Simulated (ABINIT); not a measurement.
# AgBr (Fm-3m): G0W0 on several meshes in ABINIT

Aim: the GW shift of AgBr (Fm-3m) against the k mesh.

Main program and level: ABINIT 10.8.3; LDA and many-body steps on it, plane waves.

The database entry behind the starting cell differs from later determinations by our own check (about 0.6 % short of the room-temperature cell), so it need not match the best structure at ambient conditions.

## Step 1: The starting structure

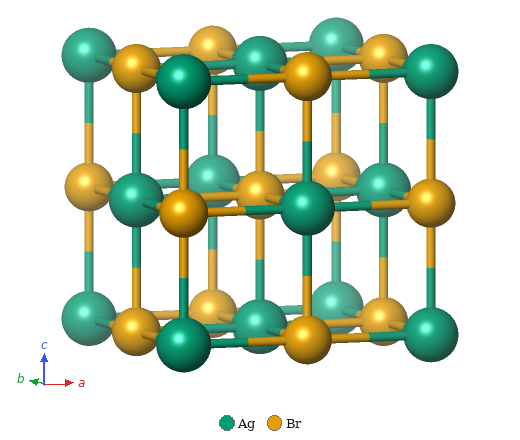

Start, viewed slightly off an axis; silver teal, bromine orange. This picture shows the conventional cell, with its axes. Some periodic images of atoms are drawn too.

The cell and positions come from the Crystallography Open Database and are kept as given unless a step says otherwise.

## Step 2: Empty states on the mesh, 4×4×4 mesh, 162 bands

This step: ABINIT 10.8.3; DFT, LDA, plane waves, norm-conserving pseudopotentials.

The sums over transitions need many empty states on a uniform mesh; this step solves for them.

File run.abi:

```
acell 3*1.0 Angstrom
rprim 
  -0.000000000000 2.870150000000 2.870150000000
  2.870150000000 0.000000000000 2.870150000000
  2.870150000000 2.870150000000 0.000000000000
ntypat 2
znucl 47 35
natom 2
typat 1 2
xred 
  0.000000000000 0.000000000000 0.000000000000
  0.500000000000 0.500000000000 0.500000000000
pp_dirpath "pseudos"
pseudos "Ag.upf, Br.upf"
ecut 39
ngkpt 4 4 4
nshiftk 1
shiftk 0 0 0
kptopt 1
chksymbreak 0
irdden 1
istwfk *1
nband 162
prtvol 0
optdriver 6
gwr_task "HDIAGO"
paral_kgb 0
occopt 1
indata_prefix "in"
outdata_prefix "out"
tmpdata_prefix "tmp"
```

Run with:

```console
$ OMP_NUM_THREADS=1 mpirun -n 4 abinit run.abi > log
```

Numbers of over 12 decimals in the logs are rounded to 6 here.

What it wrote:

```text
.Version 10.8.3 of ABINIT. v10.8.2 released Aug 2026.

 Symmetries : space group Fm -3 m (#225); Bravais cF (face-center cubic)
[... echo of the input left out ...]
== DATASET  1 ==================================================================
-   mpi_nproc: 4, omp_nthreads: 1 (-1 if OMP is not activated)

--- !DatasetInfo
iteration_state: {dtset: 1, }
dimensions: {natom: 2, nkpt: 8, mband: 162, nsppol: 1, nspinor: 1, nspden: 1, mpw: 3727, }
cutoff_energies: {ecut:  39.0, pawecutdg:  -1.0, }
[...]
Indirect band gap semiconductor
 Fundamental gap:     0.374 (eV)
   VBM:     4.680 (eV) at k: [ 5.0000E-01,  0.0000E+00,  0.0000E+00]
   CBM:     5.054 (eV) at k: [ 0.0000E+00,  0.0000E+00,  0.0000E+00]
 Direct gap:         2.306 (eV) at k: [ 0.0000E+00,  0.0000E+00,  0.0000E+00]

== END DATASET(S) ==============================================================
================================================================================

 -outvars: echo values of variables after computation  --------
           etotal      0.0000000000E+00
            nband         162
             nkpt           8
          spgroup         225
 [... the other variables as echoed above ...]

 Calculation completed.
```

The job ended after 78 s (4 MPI ranks of Intel Xeon Platinum 8488C (Sapphire Rapids), shared host; peak memory 3.2 GiB; 5.2 min of CPU time).

Numbers from this step:

```
gap                                                           : 0.3744 eV
k of the valence top                                          : 0.5, 0, 0
k of the conduction bottom                                    : 0, 0, 0
least direct gap                                              : 2.306 eV
k points computed                                             : 8
lowest point of the top converged band, above the valence top : 110.2391 eV
```

On this mesh the gap is 0.374 eV.

The density comes from a self-consistent run that is not shown.

## Step 3: Screening, 4×4×4 mesh, 70 bands, screening to 141.5 eV

The RPA dielectric matrix is built and inverted for each q.

This step: RPA screening on LDA, plane waves, norm-conserving pseudopotentials.

run.abi, as its differences from that of step 2:

```diff
@@ -20,10 +20,11 @@
 chksymbreak 0
-irdden 1
 istwfk *1
-nband 162
-prtvol 0
-optdriver 6
-gwr_task "HDIAGO"
-paral_kgb 0
 occopt 1
+irdwfk 1
+optdriver 3
+nband 70
+ecuteps 5.2
+inclvkb 2
+awtr 1
+symchi 1
 indata_prefix "in"
```

What it wrote:

```text
.Version 10.8.3 of ABINIT. v10.8.2 released Aug 2026.

 Symmetries : space group Fm -3 m (#225); Bravais cF (face-center cubic)
[... echo of the input left out ...]
== DATASET  1 ==================================================================
-   mpi_nproc: 4, omp_nthreads: 1 (-1 if OMP is not activated)

--- !DatasetInfo
iteration_state: {dtset: 1, }
dimensions: {natom: 2, nkpt: 8, mband: 70, nsppol: 1, nspinor: 1, nspden: 1, mpw: 3727, }
cutoff_energies: {ecut:  39.0, pawecutdg:  -1.0, }
electrons: {nelect:   2.60000000E+01, charge:   0.00000000E+00, occopt:   1.00000000E+00, tsmear:   1.00000000E-02, }

 SCREENING: Calculation of the susceptibility and dielectric matrices

 Based on a program developped by R.W. Godby, V. Olevano, G. Onida, and L. Reining.
 Incorporated in ABINIT by V. Olevano, G.-M. Rignanese, and M. Torrent.
.Using double precision arithmetic ; gwpc =  8

[... cell and pseudopotentials left out ...]
--------------------------------------------------------------------------------

 ==== K-mesh for the wavefunctions ====
 Number of points in the irreducible wedge :     8
[... list of points left out ...]
 Together with 48 symmetry operations and time-reversal symmetry
 yields    64 points in the full Brillouin Zone.

 ==== Q-mesh for the screening function ====
 Number of points in the irreducible wedge :     8
[... list of points left out ...]
 Together with 48 symmetry operations and time-reversal symmetry
 yields    64 points in the full Brillouin Zone.

 setmesh: FFT mesh size selected  =    30x   30x   30
          total number of points  =        27000

 vcoul_init : cutoff-mode = AUXILIARY_FUNCTION
 q-points for optical limit:   1
     1)      0.000010    0.000020    0.000030

- screening: taking advantage of time-reversal symmetry
- Maximum band index for partially occupied states nbvw = 13
- Remaining bands to be divided among processors   nbcw = 57
- Number of bands treated by each node ~14

 Number of electrons calculated from density =   26.0000; Expected =   26.0000
 average of density, n =  0.081477
 r_s =    1.4310
 omega_plasma =   27.5342 [eV]

 calculating chi0 at frequencies [eV] :
  1    0.000000E+00    0.000000E+00
  2    0.000000E+00    2.753418E+01

--------------------------------------------------------------------------------
  q-point number  1        q = ( 0.000000, 0.000000, 0.000000) [r.l.u.]
--------------------------------------------------------------------------------
[... chi0 elements left out ...]
 For q-point:  0.000010 0.000020 0.000030
  dielectric constant =   7.7498
  dielectric constant without local fields =   8.2988

  Average fulfillment of the sum rule on Im[epsilon] for q-point    1 :     53.60  [%]
[... wings left out ...]
  q-point number  2        q = ( 0.250000, 0.000000, 0.000000) [r.l.u.]
--------------------------------------------------------------------------------
[... chi0 elements left out ...]
  Average fulfillment of the sum rule on Im[epsilon] for q-point    2 :     69.53  [%]

 [... 6 further q-points ...]
```

Wall time 29 s (4 MPI ranks); peak memory 0.8 GiB; 1.9 min of CPU time.

Numbers from this step:

* ε∞ with local fields, on this mesh, along the program's q direction: 7.750
* the same without local fields: 8.299
* plasma frequency: 27.53 eV
* plane waves in the screening matrix: 169

Local fields lower ε∞ by 7 %. On a Γ-centred mesh this coarse the value itself is usually too large, while a short band sum pulls it down.

## Step 4: 4×4×4

The self-energy is evaluated for the states that the input lists, and the levels follow from it, in one-shot runs by the linearised quasiparticle equation.

This step: G0W0 on LDA, plane waves, norm-conserving pseudopotentials.

run.abi, as its differences from that of step 3:

```diff
@@ -23,8 +23,17 @@
 irdwfk 1
-optdriver 3
+optdriver 4
 nband 70
+gwcalctyp 0
+ecutsigx 39
+symsigma 1
+nkptgw 2
+kptgw 
+  0.5000000000 0.0000000000 0.0000000000
+  0.0000000000 0.0000000000 0.0000000000
+bdgw 
+  12 15
+  11 17
 ecuteps 5.2
-inclvkb 2
-awtr 1
-symchi 1
+irdscr 1
+ppmodel 1
 indata_prefix "in"
```

What it wrote:

```text
.Version 10.8.3 of ABINIT. v10.8.2 released Aug 2026.

 Symmetries : space group Fm -3 m (#225); Bravais cF (face-center cubic)
[... echo of the input left out ...]
== DATASET  1 ==================================================================
-   mpi_nproc: 4, omp_nthreads: 1 (-1 if OMP is not activated)

--- !DatasetInfo
iteration_state: {dtset: 1, }
dimensions: {natom: 2, nkpt: 8, mband: 70, nsppol: 1, nspinor: 1, nspden: 1, mpw: 3727, }
cutoff_energies: {ecut:  39.0, pawecutdg:  -1.0, }
electrons: {nelect:   2.60000000E+01, charge:   0.00000000E+00, occopt:   1.00000000E+00, tsmear:   1.00000000E-02, }

 SIGMA: Calculation of the GW corrections

 Based on a program developped by R.W. Godby, V. Olevano, G. Onida, and L. Reining.
 Incorporated in ABINIT by V. Olevano, G.-M. Rignanese, and M. Torrent.
.Using double precision arithmetic ; gwpc =  8

[... cell and pseudopotentials left out ...]
--------------------------------------------------------------------------------

 ==== K-mesh for the wavefunctions ====
 Number of points in the irreducible wedge :     8
[... list of points left out ...]
 Together with 48 symmetry operations and time-reversal symmetry
 yields    64 points in the full Brillouin Zone.

 ==== Q-mesh for screening function ====
 Number of points in the irreducible wedge :     8
[... list of points left out ...]
 Together with 48 symmetry operations and time-reversal symmetry
 yields    64 points in the full Brillouin Zone.

 vcoul_init : cutoff-mode = AUXILIARY_FUNCTION
 q-points for optical limit:   1
     1)      0.000010    0.000020    0.000030
 setmesh: FFT mesh size selected  =    45x   45x   45
          total number of points  =        91125

 Number of electrons calculated from density =   26.0000; Expected =   26.0000
 average of density, n =  0.081477
 r_s =    1.4310
 omega_plasma =   27.5342 [eV]

 === KS Band Gaps ===
  >>>> For spin  1
   Minimum direct gap =   2.3059 [eV], located at k-point      :   0.0000  0.0000  0.0000
   Fundamental gap    =   0.3744 [eV], Top of valence bands at :   0.5000  0.0000  0.0000
                                       Bottom of conduction at :   0.0000  0.0000  0.0000
 SIGMA fundamental parameters:
 PLASMON POLE MODEL  1
 number of plane-waves for SigmaX                 3719
 number of plane-waves for SigmaC and W            169
 number of plane-waves for wavefunctions          3719
 number of bands                                    70
 number of independent spin polarizations            1
 number of spinorial components                      1
 number of k-points in IBZ                           8
 number of q-points in IBZ                           8
 number of symmetry operations                      48
 number of k-points in BZ                           64
 number of q-points in BZ                           64
 number of frequencies for dSigma/dE                 9
 frequency step for dSigma/dE [eV]                0.25
 number of omega for Sigma on real axis              0
 max omega for Sigma on real axis  [eV]           0.00
 zcut for avoiding poles [eV]                     0.10

 EPSILON^-1 parameters (SCR file):
 dimension of the eps^-1 matrix on file            169
 dimension of the eps^-1 matrix used               169
 number of plane-waves for wavefunctions          3719
 number of bands                                    70
 number of q-points in IBZ                           8
 number of frequencies                               2
 number of real frequencies                          1
 number of imag frequencies                          1

 matrix elements of self-energy operator (all in [eV])

 Perturbative Calculation

--- !SelfEnergy_ee
iteration_state: {dtset: 1, }
kpoint     : [   0.500,    0.000,    0.000, ]
spin       : 1
KS_gap     :    3.498
QP_gap     :    4.599
Delta_QP_KS:    1.102
data: !SigmaeeData |
     Band     E0 <VxcDFT>   SigX SigC(E0)      Z dSigC/dE  Sig(E)    E-E0       E
       12   4.680 -19.533 -23.873   3.680   0.796  -0.257 -20.059  -0.525   4.154
       13   4.680 -19.533 -23.873   3.680   0.796  -0.257 -20.059  -0.525   4.154
       14   8.177  -9.321  -4.844  -3.782   0.830  -0.205  -8.744   0.576   8.753
       15  11.049 -13.643  -7.409  -4.800   0.796  -0.256 -12.501   1.142  12.192

--- !SelfEnergy_ee
iteration_state: {dtset: 1, }
kpoint     : [   0.000,    0.000,    0.000, ]
spin       : 1
KS_gap     :    2.306
QP_gap     :    3.687
Delta_QP_KS:    1.381
data: !SigmaeeData |
     Band     E0 <VxcDFT>   SigX SigC(E0)      Z dSigC/dE  Sig(E)    E-E0       E
       11   2.748 -13.138 -16.629   2.696   0.794  -0.259 -13.770  -0.632   2.116
       12   2.748 -13.138 -16.629   2.696   0.794  -0.259 -13.770  -0.632   2.116
       13   2.748 -13.138 -16.629   2.696   0.794  -0.259 -13.770  -0.632   2.116
       14   5.054 -11.110  -6.661  -3.540   0.824  -0.214 -10.361   0.748   5.802
       15  14.535 -11.722  -6.604  -4.204   0.814  -0.229 -10.978   0.744  15.279
       16  14.535 -11.722  -6.604  -4.204   0.814  -0.229 -10.978   0.744  15.279
       17  14.535 -11.722  -6.604  -4.204   0.814  -0.229 -10.978   0.744  15.279

== END DATASET(S) ==============================================================
================================================================================

 -outvars: echo values of variables after computation  --------
           etotal      0.0000000000E+00
            nband          70
             nkpt           8
          spgroup         225
 [... the other variables as echoed above ...]

 Calculation completed.
```

It took 8 s on 4 MPI ranks; peak memory 0.78 GiB; 30 s of CPU time.

This step gave:

```yaml
g0w0_gap_on_the_points_computed: 1.648 eV
starting_gap_on_the_mesh: 0.3744 eV
k_of_the_valence_top: 0.5, 0, 0
k_of_the_conduction_bottom: 0, 0, 0
z_at_the_valence_top: 0.796
z_at_the_conduction_bottom: 0.824
least_direct_g0w0_gap_on_the_computed_points: 3.686 eV
```

The gap on the mesh goes from 0.37 eV to 1.65 eV, a correction of +1.27 eV.

## Step 5: Empty states on the mesh, 6×6×6 mesh, 76 bands

This step: DFT, LDA, plane waves, norm-conserving pseudopotentials.

run.abi, as its differences from that of step 4:

```diff
@@ -15,3 +15,3 @@
 ecut 39
-ngkpt 4 4 4
+ngkpt 6 6 6
 nshiftk 1
@@ -20,20 +20,10 @@
 chksymbreak 0
+iscf -2
+irdden 1
 istwfk *1
-occopt 1
-irdwfk 1
-optdriver 4
-nband 70
-gwcalctyp 0
-ecutsigx 39
-symsigma 1
-nkptgw 2
-kptgw 
-  0.5000000000 0.0000000000 0.0000000000
-  0.0000000000 0.0000000000 0.0000000000
-bdgw 
-  12 15
-  11 17
-ecuteps 5.2
-irdscr 1
-ppmodel 1
+nband 76
+nbdbuf 6
+tolwfr 1e-09
+nstep 60
+prtvol 0
 indata_prefix "in"
```

What it wrote:

```text
.Version 10.8.3 of ABINIT. v10.8.2 released Aug 2026.

 Symmetries : space group Fm -3 m (#225); Bravais cF (face-center cubic)
[... echo of the input left out ...]
== DATASET  1 ==================================================================
-   mpi_nproc: 4, omp_nthreads: 1 (-1 if OMP is not activated)

--- !DatasetInfo
iteration_state: {dtset: 1, }
dimensions: {natom: 2, nkpt: 16, mband: 76, nsppol: 1, nspinor: 1, nspden: 1, mpw: 3730, }
cutoff_energies: {ecut:  39.0, pawecutdg:  -1.0, }
[...]
1.86239    1.86239    1.89445    1.89445    1.95575    1.96369    1.96369    1.96369
   2.09307    2.09307    2.09307    2.35026    2.44255    2.44255    2.44255    2.57876
   2.57876    2.65292    2.65292    2.65295
 prteigrs : prtvol=0 or 1, do not print more k-points.

== END DATASET(S) ==============================================================
================================================================================

 -outvars: echo values of variables after computation  --------
            nband          76
             nkpt          16
          spgroup         225
 [... the other variables as echoed above ...]

 Calculation completed.
```

It took 33 s on 4 MPI ranks; peak memory 0.37 GiB; 2.2 min of CPU time.

Numbers from this step:

- gap: 0.3742 eV
- k of the valence top: 0.5, 0, 0
- k of the conduction bottom: 0, 0, 0
- least direct gap: 2.306 eV
- k points computed: 16
- lowest point of the top converged band, above the valence top: 58.2658 eV

On this mesh the gap is 0.374 eV.

## Step 6: Screening, 6×6×6 mesh, 70 bands, screening to 141.5 eV

This step: RPA screening on LDA, plane waves, norm-conserving pseudopotentials.

run.abi, as its differences from that of step 5:

```diff
@@ -20,10 +20,11 @@
 chksymbreak 0
-iscf -2
-irdden 1
 istwfk *1
-nband 76
-nbdbuf 6
-tolwfr 1e-09
-nstep 60
-prtvol 0
+occopt 1
+irdwfk 1
+optdriver 3
+nband 70
+ecuteps 5.2
+inclvkb 2
+awtr 1
+symchi 1
 indata_prefix "in"
```

What it wrote:

```text
.Version 10.8.3 of ABINIT. v10.8.2 released Aug 2026.

 Symmetries : space group Fm -3 m (#225); Bravais cF (face-center cubic)
[... echo of the input left out ...]
== DATASET  1 ==================================================================
-   mpi_nproc: 4, omp_nthreads: 1 (-1 if OMP is not activated)

--- !DatasetInfo
iteration_state: {dtset: 1, }
dimensions: {natom: 2, nkpt: 16, mband: 70, nsppol: 1, nspinor: 1, nspden: 1, mpw: 3730, }
cutoff_energies: {ecut:  39.0, pawecutdg:  -1.0, }
electrons: {nelect:   2.60000000E+01, charge:   0.00000000E+00, occopt:   1.00000000E+00, tsmear:   1.00000000E-02, }

 SCREENING: Calculation of the susceptibility and dielectric matrices

 Based on a program developped by R.W. Godby, V. Olevano, G. Onida, and L. Reining.
 Incorporated in ABINIT by V. Olevano, G.-M. Rignanese, and M. Torrent.
.Using double precision arithmetic ; gwpc =  8

[... cell and pseudopotentials left out ...]
--------------------------------------------------------------------------------

 ==== K-mesh for the wavefunctions ====
 Number of points in the irreducible wedge :    16
[... list of points left out ...]
 Together with 48 symmetry operations and time-reversal symmetry
 yields   216 points in the full Brillouin Zone.

 ==== Q-mesh for the screening function ====
 Number of points in the irreducible wedge :    16
[... list of points left out ...]
 Together with 48 symmetry operations and time-reversal symmetry
 yields   216 points in the full Brillouin Zone.

 setmesh: FFT mesh size selected  =    30x   30x   30
          total number of points  =        27000

 vcoul_init : cutoff-mode = AUXILIARY_FUNCTION
 q-points for optical limit:   1
     1)      0.000010    0.000020    0.000030

- screening: taking advantage of time-reversal symmetry
- Maximum band index for partially occupied states nbvw = 13
- Remaining bands to be divided among processors   nbcw = 57
- Number of bands treated by each node ~14

 Number of electrons calculated from density =   26.0000; Expected =   26.0000
 average of density, n =  0.081477
 r_s =    1.4310
 omega_plasma =   27.5342 [eV]

 calculating chi0 at frequencies [eV] :
  1    0.000000E+00    0.000000E+00
  2    0.000000E+00    2.753418E+01

--------------------------------------------------------------------------------
  q-point number  1        q = ( 0.000000, 0.000000, 0.000000) [r.l.u.]
--------------------------------------------------------------------------------
[... chi0 elements left out ...]
 For q-point:  0.000010 0.000020 0.000030
  dielectric constant =   6.6724
  dielectric constant without local fields =   7.1964

  Average fulfillment of the sum rule on Im[epsilon] for q-point    1 :     53.65  [%]
[... wings left out ...]
  q-point number  2        q = ( 0.166667, 0.000000, 0.000000) [r.l.u.]
--------------------------------------------------------------------------------
[... chi0 elements left out ...]
  Average fulfillment of the sum rule on Im[epsilon] for q-point    2 :     73.86  [%]

 [... 14 further q-points ...]
```

The job ended after 2.1 min (4 MPI ranks; peak memory 1.3 GiB).

Numbers from this step:

| Property | Result |
| --- | --- |
| ε∞ with local fields, on this mesh, along the program's q direction | 6.672 |
| the same without local fields | 7.196 |
| plasma frequency | 27.53 eV |
| plane waves in the screening matrix | 169 |

(Continued in part 2 of 2.)

[Paths, hosts, dates, memory and timing lines, banners, echoed tables and standing remarks are left out of the program output.]

[Logs are printed without paths, hosts, clocks, repeated set-up lines and the standing remarks that a program may print on its own settings, such as how far it seeks lower states.]

[Runs of the session that timed out or met a known fault of the program may be left out.]

[Hosts, paths, dates, database ids (printed as entryN), source tags and the programs' standing remarks are cut or masked in the printed files.]

[G0W0 gaps are taken among the corrected bands and points alone; a level outside them can change the order at an edge.]

[Where the unnamed code stands beside ABINIT at settings called matched, ABINIT's density can come from a denser mesh and the files from another edition; pairs whose starting gaps differed by over 0.03 eV were left out, so agreement reads better than it is.]
